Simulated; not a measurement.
# Valence photoemission of RbScS₂: which shell makes which peak

RbScS₂ (space group R3̄m, No. 166), a = 3.830 Å and c = 22.656 Å. Calculated with the PBE functional and spin–orbit coupling (a plane-wave cutoff of 420 eV and 8 × 8 × 8 k-points); the density of states was taken on 14 × 14 × 14 k-points. Each shell's density of states is weighted with its atomic cross section and its angular factor (linearly polarised light, analyser at 0°) and broadened (Gaussian of 0.35 eV, Lorentzian of 0.2 eV growing by 0.08 eV per eV of depth).

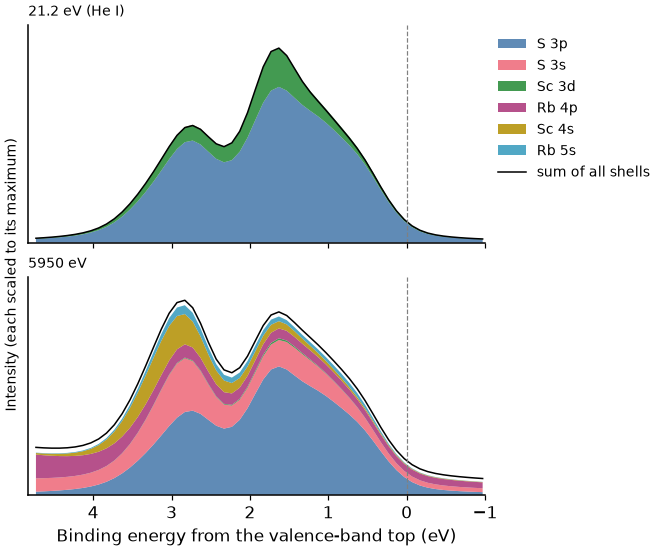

At 21.2 eV the plotted intensity is mostly S 3p (85 %) with Sc 3d (14 %). At 5950 eV the plotted intensity is a mix of S 3p (51 %), S 3s (20 %) and Rb 4p (12 %). The share of S 3s grows the most on going to the higher photon energy. Between 21.2 and 5950 eV the cross section per electron falls by a factor of 1.8 × 10⁷ for Sc 3d and of 430000 for S 3p. Other strong lines lie outside the plot: Rb 4p at 10.2 eV (with 5950 eV photons) and Rb 4s at 26.3 eV (with 5950 eV photons). With the lifetime broadening chosen here, their tails reach into the plot and count in the shares.

The levels are Kohn–Sham ones, so measured peaks can lie elsewhere, and satellites and background are missing.

Run time: 1.8 min on 4 threads of Arm Neoverse V2, shared host (SCF, bands and DOS, PBE, spin-orbit, RbScS2, 4 atoms, k-mesh 8×8×8, cutoff 420 eV, dense mesh 14×14×14).
